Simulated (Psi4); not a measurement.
# TPSS/def2-TZVP run of CH6Si (SMILES C[SiH3])

What is the energy change on altering one bond length of CH6Si at TPSS/def2-TZVP? 

The results are computed with Psi4 1.11.

4 further runs of the same task are left out: 4 that didn't finish.

**Experimental background.**

NIST CCCBDB quotes, for the gas: dipole moment 0.74 D.

The results are compared with them further down.

## Step 1: The structure to begin with

CH6Si: 8 atoms, total charge 0, spin state singlet. SMILES: `C[SiH3]`. The coordinates come from a PBE0-D4/def2-TZVP relaxation.

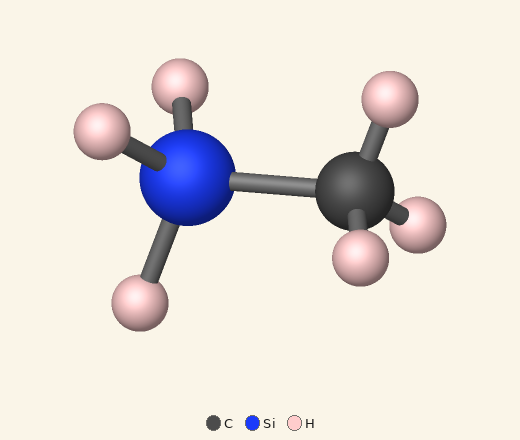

Viewed from a chosen angle; carbon dark grey, silicon blue, hydrogen pink.

## Step 2: Energy and gradient at TPSS/def2-TZVP

ch6si.dat

```
memory 2200 mb

molecule mol {
  C     -0.181500     0.239740    -0.940300
  Si     0.162420    -0.214550     0.841500
  H     -1.240470     0.112510    -1.175580
  H      0.395470    -0.391420    -1.619800
  H      0.086600     1.280720    -1.133860
  H     -0.624960     0.646220     1.765390
  H      1.605560    -0.040010     1.159870
  H     -0.203110    -1.633210     1.102780
  symmetry c1
}

set {
  basis                def2-TZVP
  reference            rks
  puream               true
  e_convergence        1e-09
  d_convergence        1e-08
  scf_type             pk
  dft_radial_points    99
  dft_spherical_points 590
}

e_tot, wfn = gradient('tpss', return_wfn=True)
oeprop(wfn, 'MULLIKEN_CHARGES', 'DIPOLE', 'QUADRUPOLE', title='TPSS')
```

Started as:

```bash
psi4 ch6si.dat ch6si.out -n 1
```

ch6si.out, shortened:

```text
[...]
  Running in c1 symmetry.
[...]
  Nuclear repulsion =   62.848655984179004
[...]
  Multiplicity = 1
[...]
  Nalpha       = 13
  Nbeta        = 13
[...]
    Number of basis functions: 104
[...]
   @RKS iter   1:  -330.92095773881704   -1.98262e-01   8.23364e-03 ADIIS/DIIS
[...]
   @RKS iter  10:  -331.26869684447649   -4.88285e-11   4.53340e-09 DIIS
[...]
    Orbital Energies [Eh]
    ---------------------
    Doubly Occupied:
       1A    -65.659086     2A     -9.975798     3A     -5.097209
       4A     -3.470975     5A     -3.470975     6A     -3.470564
       7A     -0.653095     8A     -0.476071     9A     -0.376818
      10A     -0.376816    11A     -0.303950    12A     -0.303950
      13A     -0.294926
[...]
  @RKS Final Energy:  -331.26869684447649
   => Energetics <=
    Nuclear Repulsion Energy =             62.8486559841790040
    One-Electron Energy =                -580.8271752589532753
    Two-Electron Energy =                 215.3442477117717999
    DFT Exchange-Correlation Energy =     -28.6344252814739946
    Empirical Dispersion Energy =           0.0000000000000000
    VV10 Nonlocal Energy =                  0.0000000000000000
    Total Energy =                       -331.2686968444764943
[...]
  -Total Gradient:
     Atom            X                  Y                   Z
    ------   -----------------  -----------------  -----------------
       1        0.000115214731    -0.000161100740     0.000621048579
       2       -0.000905290248     0.001196337141    -0.004687061216
       3        0.002028059012     0.000115191045     0.000896106879
       4       -0.000964122093     0.001033501538     0.001707123972
       5       -0.000398984413    -0.002018953911     0.000819033541
       6       -0.000381558850     0.000417889581     0.000416687306
       7        0.000686507182     0.000090753966     0.000127257234
       8       -0.000179728672    -0.000673485688     0.000099444399
[...]
 Multipole Moments:
 ------------------------------------------------------------------------------------
     Multipole            Electronic (a.u.)      Nuclear  (a.u.)        Total (a.u.)
 ------------------------------------------------------------------------------------
 L = 1.  Multiply by 2.5417464519 to convert [e a0] to [Debye]
 Dipole X            :          0.2118715           -0.2712066           -0.0593352
 Dipole Y            :         -0.2799214            0.3582950            0.0783736
 Dipole Z            :          1.0979074           -1.4052898           -0.3073824
 Magnitude           :                                                    0.3227181
 L = 2.  Multiply by 1.3450342976 to convert [e a0^2] to [Debye ang]
 Quadrupole XX       :        -35.7074732           18.6564250          -17.0510482
 Quadrupole XY       :          3.5669527           -3.5573690            0.0095837
[...]
  Mulliken Charges: (a.u.)
   Center  Symbol    Alpha    Beta     Spin     Total
       1     C     3.23618  3.23618  0.00000 -0.47236
       2    SI     6.90543  6.90543  0.00000  0.18914
       3     H     0.43374  0.43374  0.00000  0.13252
       4     H     0.43374  0.43374  0.00000  0.13252
       5     H     0.43374  0.43374  0.00000  0.13252
       6     H     0.51906  0.51906  0.00000 -0.03812
       7     H     0.51906  0.51906  0.00000 -0.03812
       8     H     0.51906  0.51906  0.00000 -0.03811
   Total alpha = 13.00000, Total beta = 13.00000, Total charge =  0.00000
[...]
```

Run time: 36 s. Hardware: 1 thread of Intel Xeon 6975P-C (Granite Rapids), shared host; peak memory 1.1 GiB.

## Step 3: The distorted shape: the energy at TPSS/def2-TZVP

ch6si.xyz

```xyz
8
CH6Si
C     -0.456629     0.603163    -2.365704
Si     0.162420    -0.214550     0.841500
H     -1.515599     0.475933    -2.600984
H      0.120341    -0.027997    -3.045204
H     -0.188529     1.644143    -2.559264
H     -0.624960     0.646220     1.765390
H      1.605560    -0.040010     1.159870
H     -0.203110    -1.633210     1.102780
```

run.py

```python
import psi4

psi4.set_memory(2200000000)
psi4.set_num_threads(1)
psi4.core.set_output_file('ch6si.out', False)

with open('ch6si.xyz') as f:
    atoms = ''.join(f.readlines()[2:])
mol = psi4.geometry('0 1\n' + atoms + 'symmetry c1')

psi4.set_options({
    'basis': 'def2-TZVP',
    'puream': True,
    'e_convergence': 1e-09,
    'd_convergence': 1e-08,
    'scf_type': 'pk',
    'dft_radial_points': 99,
    'dft_spherical_points': 590,
})

result, w = psi4.energy('tpss', return_wfn=True)
psi4.oeprop(w, 'QUADRUPOLE', 'DIPOLE', 'MULLIKEN_CHARGES', title='TPSS')
print(f'total energy {result:.8f} hartree = {result * 27.211386:.5f} eV')
```

Started as:

```bash
python run.py
```

ch6si.out, shortened:

```text
[...]
  Running in c1 symmetry.
[...]
  Nuclear repulsion =   47.463556440620991
[...]
  Multiplicity = 1
[...]
  Nalpha       = 13
  Nbeta        = 13
[...]
    Number of basis functions: 104
[...]
   @RKS iter   1:  -330.54066564851507   -2.12928e-01   9.35227e-03 DIIS/ADIIS
[...]
   @RKS iter  15:  -331.13233290974733   -7.38964e-12   3.70483e-09 DIIS
[...]
  @RKS Final Energy:  -331.13233290974733
   => Energetics <=
    Nuclear Repulsion Energy =             47.4635564406209909
    One-Electron Energy =                -549.6224005266353743
    Two-Electron Energy =                 199.4729576847865928
    DFT Exchange-Correlation Energy =     -28.4464465085195819
    Empirical Dispersion Energy =           0.0000000000000000
    VV10 Nonlocal Energy =                  0.0000000000000000
    Total Energy =                       -331.1323329097473334
[...]
 Multipole Moments:
 ------------------------------------------------------------------------------------
     Multipole            Electronic (a.u.)      Nuclear  (a.u.)        Total (a.u.)
 ------------------------------------------------------------------------------------
 L = 1.  Multiply by 2.5417464519 to convert [e a0] to [Debye]
 Dipole X            :          0.5506320           -0.5378603            0.0127717
 Dipole Y            :         -0.7273910            0.7105228           -0.0168681
 Dipole Z            :          2.8529407           -2.7867843            0.0661565
 Magnitude           :                                                    0.0694574
 L = 2.  Multiply by 1.3450342976 to convert [e a0^2] to [Debye ang]
 Quadrupole XX       :        -42.0628079           24.7045117          -17.3582963
 Quadrupole XY       :         11.4716743          -11.5464200           -0.0747458
[...]
  Mulliken Charges: (a.u.)
   Center  Symbol    Alpha    Beta     Spin     Total
       1     C     3.26143  3.26143  0.00000 -0.52286
       2    SI     6.95257  6.95257  0.00000  0.09485
       3     H     0.42800  0.42800  0.00000  0.14400
       4     H     0.42800  0.42800  0.00000  0.14400
       5     H     0.42800  0.42800  0.00000  0.14400
       6     H     0.50066  0.50066  0.00000 -0.00133
       7     H     0.50066  0.50066  0.00000 -0.00133
       8     H     0.50066  0.50066  0.00000 -0.00133
   Total alpha = 13.00000, Total beta = 13.00000, Total charge = -0.00000
```

On the terminal:

```text
total energy -331.13233291 hartree = -9010.56973 eV
```

Wall time 38 s (1 thread of Intel Xeon 6975P-C (Granite Rapids), shared host); peak memory 1.1 GiB.

## Step 4: Summary of results

At TPSS/def2-TZVP:

| quantity | value |
| --- | --- |
| first shape: total energy | -331.26870 Eh |
| first shape: dipole moment | 0.82 D |
| first shape: HOMO energy | -8.03 eV |
| first shape: LUMO energy | 0.15 eV |
| first shape: HOMO–LUMO gap | 8.18 eV |
| first shape: largest force on an atom | 0.253 eV/Å |
| distorted shape: total energy | -331.13233 Eh |
| distorted shape: dipole moment | 0.18 D |
| distorted shape: HOMO energy | -5.74 eV |
| distorted shape: LUMO energy | -3.67 eV |
| distorted shape: HOMO–LUMO gap | 2.07 eV |
| energy change with the C1–Si2 bond stretched from 1.871 to 3.367 Å | 3.711 eV |

In words: One bond (distorted shape) is far stretched, which a spin-restricted single reference describes badly; a broken-symmetry solution may lie lower. With the C1–Si2 bond stretched from 1.871 to 3.367 Å the energy rises by 3.71 eV (86 kcal/mol). The first shape isn't relaxed at this level, so the change isn't measured from a minimum. A restricted reference can't describe the breaking bond well at this length. The largest force (first shape) is 0.25 eV/Å: the shape isn't a stationary point for this species at this level. The measured dipole moment is 0.74 D (NIST CCCBDB); the computed value is 0.08 D (11 %) too high. Mulliken charges (distorted shape) run from -0.52 on C1 to +0.14 on H3; they depend strongly on the basis.
